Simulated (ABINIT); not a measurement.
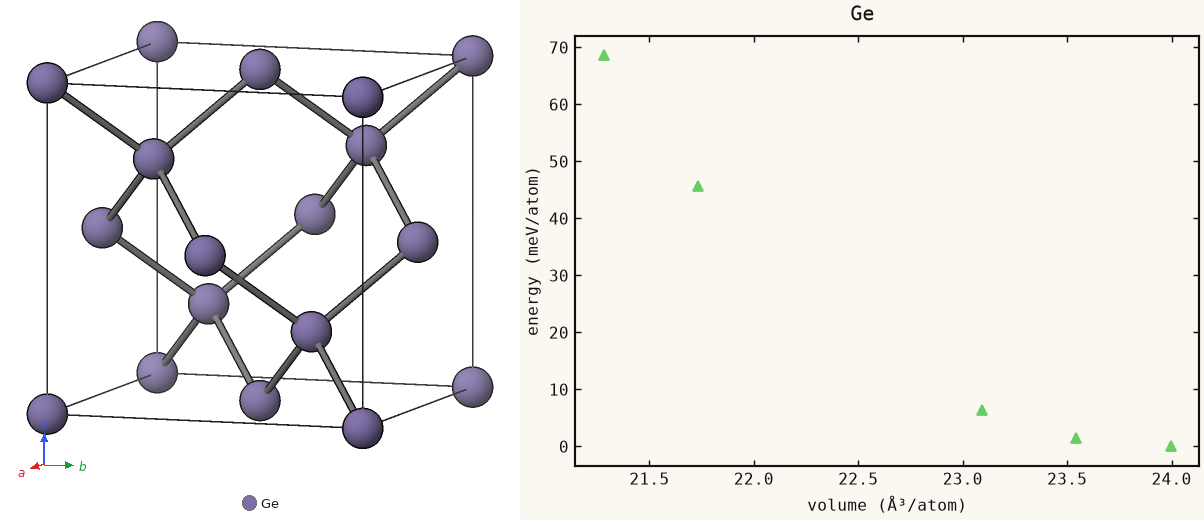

Plotted: energy against volume for Ge, space group Fd-3m (No. 227). The conventional cell is drawn beside the plot.

The given structure:
```cif
data_structure
_symmetry_space_group_name_H-M 'P 1'
_symmetry_Int_Tables_number 1
_cell_length_a 4.0007
_cell_length_b 4.0007
_cell_length_c 4.0007
_cell_angle_alpha 60.000
_cell_angle_beta 60.000
_cell_angle_gamma 60.000
_cell_volume 45.28
loop_
_atom_site_label
_atom_site_type_symbol
_atom_site_fract_x
_atom_site_fract_y
_atom_site_fract_z
_atom_site_occupancy
Ge1 Ge 0.75000 0.75000 0.75000 1
Ge2 Ge 0.50000 0.50000 0.50000 1
```

How it was computed, with ABINIT 10.8.3: plane-wave DFT, no spin polarisation; energies at scaled volumes of the given cell, shape and fractions fixed, counted from the fit's minimum, third-order Birch-Murnaghan fit. Level: PBE.

```json
{"setting": "k mesh", "value": "8×8×8"}
{"setting": "occupations", "value": "Fermi–Dirac"}
{"setting": "smearing width", "value": "0.05 eV"}
{"setting": "potentials", "value": "JTH PAW PBE v2.0"}
{"setting": "wave cutoff", "value": "598.7 eV"}
{"setting": "program settings", "value": "ecut fine grid 1197.3 eV"}
```

The points at volume 22.19 Å³/atom and 22.64 Å³/atom are left out of the plot. What values does the calculation give there?

| volume (Å³/atom) | energy (meV/atom) |
| --- | --- |
| 22.19 | 27.86 |
| 22.64 | 14.99 |

Note: the fit and the printed pressures don't fully agree, or the minimum lies near the end of the range; pressures at fixed basis lie under the slope of the energies.

Cost: the PBE equation of state behind this (2 atoms in its input) took 3.4 min of wall time on one thread of Arm Neoverse V1. The command was `abinit run.abi > log 2>&1`. The host was shared, so the time is rough.
